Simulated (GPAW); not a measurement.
```
In Ti
1.0
     4.08854    0.00000    0.00000
     0.00000    4.08854    0.00000
     0.00000    0.00000    8.73474
In Ti
2 6
Direct
  0.00000 0.00000 0.00000
  0.50000 0.50000 0.50000
  0.00000 0.00000 0.50000
  0.50000 0.50000 0.00000
  0.50000 0.00000 0.25000
  0.00000 0.50000 0.75000
  0.00000 0.50000 0.25000
  0.50000 0.00000 0.75000
```

Space group I4/mmm; a structure from a database of computed crystals, not necessarily the ambient phase; computed pressure about −5 GPa in this cell.

The calculation used Kohn-Sham DFT of a periodic cell, PBEsol, PAW data sets made by gpaw-setup for the functional (GPAW 26.7.0).

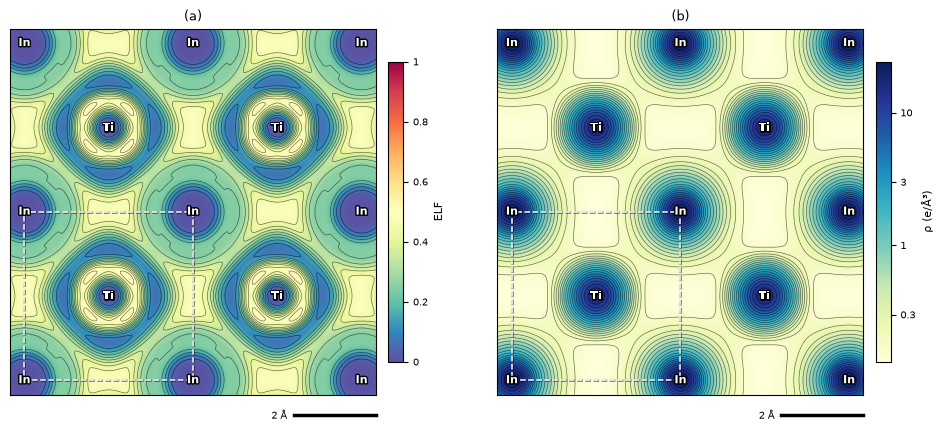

Ti$_{3}$In. (a) electron localisation function; (b) valence pseudo-density on the (001) plane of the conventional cell.

Q: Interpret the plot.

A: The section cuts through In and Ti sites.
Ti–In (2.89 Å): the density is about 0.22 e/Å³ at the midpoint; the ELF is about 0.30 at the midpoint.
Between the atoms the lowest density in this plane is 0.13 e/Å³.
The features right at Ti lie inside the PAW spheres, where the map follows smoothed inner orbitals and isn't to be read closely.

Cost: the PBEsol single point behind this (4 atoms in its input) needed 13 min on one thread of Intel Xeon at 2.5 GHz (Skylake/Cascade Lake). The host was shared with other jobs.
